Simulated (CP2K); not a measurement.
# C2H3N (SMILES [C-]#[N+]C) at PM6

Aim: the vertical ionisation energy of C2H3N at PM6, from 2 runs. 

The results are computed with CP2K 2026.2.

3 further runs of the same task are left out: 3 that didn't finish.

**Experimental background.**

From NIST CCCBDB, for the gas: dipole moment 3.85 D.

How close the calculation comes is told below.

### Step 1. The molecule

C2H3N has 6 atoms, charge 0, and is taken as a singlet. As SMILES, `[C-]#[N+]C`. Geometry: relaxed at PBE0-D4/def2-TZVP.

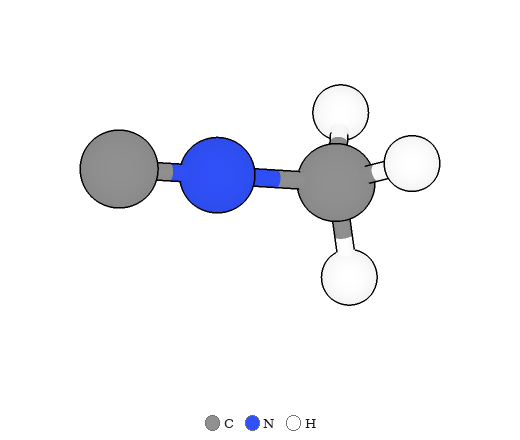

Viewed from a chosen angle; carbon grey, nitrogen blue, hydrogen white.

### Step 2. A single-point energy at PM6

Input file gas.inp:

```
&GLOBAL
   PROJECT_NAME gas
   RUN_TYPE ENERGY
   PRINT_LEVEL MEDIUM
&END GLOBAL

&FORCE_EVAL
   METHOD Quickstep
   &DFT
      CHARGE 0
      MULTIPLICITY 1
      &QS
         METHOD PM6
         EPS_DEFAULT 1.0E-10
         &SE
            &COULOMB
               CUTOFF [angstrom] 50
               RC_RANGE [angstrom] 0
            &END COULOMB
            &EXCHANGE
               CUTOFF [angstrom] 50
               RC_RANGE [angstrom] 0
            &END EXCHANGE
         &END SE
      &END QS
      &POISSON
         PERIODIC NONE
         POISSON_SOLVER ANALYTIC
      &END POISSON
      &SCF
         SCF_GUESS ATOMIC
         EPS_SCF 1.0E-07
         MAX_SCF 80
         ADDED_MOS 4
         &DIAGONALIZATION
            ALGORITHM STANDARD
         &END DIAGONALIZATION
         &MIXING
            METHOD DIRECT_P_MIXING
            ALPHA 0.4
         &END MIXING
      &END SCF
      &PRINT
         &MOMENTS
            PERIODIC F
            REFERENCE COM
            MAX_MOMENT 1
         &END MOMENTS
         &MO ON
            ENERGIES T
            OCCUPATION_NUMBERS T
            NDIGITS 6
            &EACH
               QS_SCF 0
            &END EACH
            ADD_LAST NUMERIC
         &END MO
         &HIRSHFELD OFF
         &END HIRSHFELD
      &END PRINT
   &END DFT
   &SUBSYS
      &CELL
         ABC [angstrom] 13.9 14.9 13.8
         PERIODIC NONE
      &END CELL
      &COORD
         C      7.915110     6.010295     7.816170
         N      7.470880     6.967695     7.324990
         C      6.933150     8.126885     6.730310
         H      5.984890     7.889745     6.246100
         H      7.626520     8.516645     5.983830
         H      6.763460     8.889705     7.491370
      &END COORD
   &END SUBSYS
&END FORCE_EVAL
```

Started as:

```
$ OMP_NUM_THREADS=1 cp2k.psmp -i gas.inp > gas.out 2>&1
```

Standard output:

```text
CP2K| version string:                                       CP2K version 2026.2
[...]
 GLOBAL| Method name                                                        CP2K
[...]
 GLOBAL| Run type                                                         ENERGY
[...]
                             - Atoms:                                          6
[...]
                             - Spherical basis functions:                     15
[...]
 Number of electrons:                                                         16
[...]
     1 P_Mix/Diag. 0.40E+00    0.0     0.72807237       -12.4486933184 -1.24E+01
[...]
    17 DIIS/Diag.  0.44E-07    0.0     0.00000008       -17.0362923349 -1.10E-13
  *** SCF run converged in    17 steps ***
  Core-core repulsion energy [eV]:                            739.21455121502163
  Core Hamiltonian energy [eV]:                              -740.62279914737474
  Two-electron integral energy [eV]:                         -924.34568456782836
  Electronic energy [eV]:                                   -1202.79564143128891
  Total energy [eV]:                                         -463.58109021626728
  Atomic reference energy [eV]:                               465.59467340370793
  Heat of formation [kcal/mol]:                                46.43433508646672
[...]
 SE_DIPOLE| Moment [Debye]          1.25511508      -2.70568419       1.38806042
 SE_DIPOLE| Derivative [a.u.]       0.00000000       0.00000000       0.00000000
 ENERGY| Total FORCE_EVAL ( QS ) energy [hartree]            -17.036292334855741
[...]
```

It took 0.26 s on 1 thread of Arm Neoverse V1, shared host.

### Step 3. The doublet cation, same level

Input file mol.inp:

```
&global
    project mol
    run_type ENERGY
    print_level MEDIUM
&end

&force_eval
    method QUICKSTEP
    &dft
        charge 1
        multiplicity 2
        uks T
        # Quickstep
        &qs
            method PM6
            eps_default 1.0E-10
            &se
                &coulomb
                    cutoff [angstrom] 50
                    rc_range [angstrom] 0
                &end
                &exchange
                    cutoff [angstrom] 50
                    rc_range [angstrom] 0
                &end
            &end
        &end
        &poisson
            periodic NONE
            poisson_solver ANALYTIC
        &end
        # self-consistent field
        &scf
            scf_guess ATOMIC
            eps_scf 1.0E-07
            max_scf 80
            added_mos 4
            &diagonalization
                algorithm STANDARD
            &end
            &mixing
                method DIRECT_P_MIXING
                alpha 0.4
            &end
        &end
        # extra output
        &print
            &moments
                periodic F
                reference COM
                max_moment 1
            &end
            &mo ON
                energies T
                occupation_numbers T
                ndigits 6
                &each
                    qs_scf 0
                &end
                add_last NUMERIC
            &end
            &hirshfeld OFF
            &end
        &end
    &end
    &subsys
        &cell
            abc [angstrom] 13.9 14.9 13.8
            periodic NONE
        &end
        &coord
            C      7.915110     6.010295     7.816170
            N      7.470880     6.967695     7.324990
            C      6.933150     8.126885     6.730310
            H      5.984890     7.889745     6.246100
            H      7.626520     8.516645     5.983830
            H      6.763460     8.889705     7.491370
        &end
    &end
&end
```

Started as:

```
$ OMP_NUM_THREADS=1 cp2k.psmp mol.inp > mol.out
```

Standard output:

```text
CP2K| version string:                                       CP2K version 2026.2
[...]
 GLOBAL| Method name                                                        CP2K
[...]
 GLOBAL| Run type                                                         ENERGY
[...]
                             - Atoms:                                          6
[...]
                             - Spherical basis functions:                     15
[...]
 Number of electrons:                                                          8
[...]
     1 P_Mix/Diag. 0.40E+00    0.0     0.37916214       -12.0270641164 -1.20E+01
[...]
    25 DIIS/Diag.  0.85E-07    0.0     0.00000004       -16.6395976147 -3.06E-13
  *** SCF run converged in    25 steps ***
  Core-core repulsion energy [eV]:                            739.21455121502163
  Core Hamiltonian energy [eV]:                              -699.15103083151769
  Two-electron integral energy [eV]:                         -985.69999658937127
  Electronic energy [eV]:                                   -1192.00102912620332
  Total energy [eV]:                                         -452.78647791118169
  Atomic reference energy [eV]:                               465.59467340370793
  Heat of formation [kcal/mol]:                               295.36402819735173
[...]
 SE_DIPOLE| Moment [Debye]         -0.17163474       0.36967653      -0.18966393
 SE_DIPOLE| Derivative [a.u.]       0.00000000       0.00000000       0.00000000
 ENERGY| Total FORCE_EVAL ( QS ) energy [hartree]            -16.639597614661099
[...]
```

Wall time 0.3 s (1 thread of Arm Neoverse V1, shared host).

### Step 4. What came out

Level: PM6.

| quantity | value |
| --- | --- |
| singlet C2H3N: total energy | -17.03629 Eh |
| singlet C2H3N: dipole moment | 3.29 D |
| singlet C2H3N: HOMO energy | -11.50 eV |
| singlet C2H3N: LUMO energy | 2.30 eV |
| singlet C2H3N: HOMO–LUMO gap | 13.80 eV |
| singlet C2H3N: heat of formation | 46.4 kcal/mol |
| doublet cation: total energy | -16.63960 Eh |
| doublet cation: HOMO energy (highest over α and β) | -19.01 eV |
| doublet cation: LUMO energy (lowest over α and β) | -10.03 eV |
| doublet cation: heat of formation | 295.4 kcal/mol |
| vertical ionisation energy (to the doublet cation) | 10.795 eV |

Removing an electron at fixed nuclei costs 10.79 eV (249 kcal/mol). The measured dipole moment is 3.85 D (NIST CCCBDB); the computed value is 0.56 D (15 %) too low.
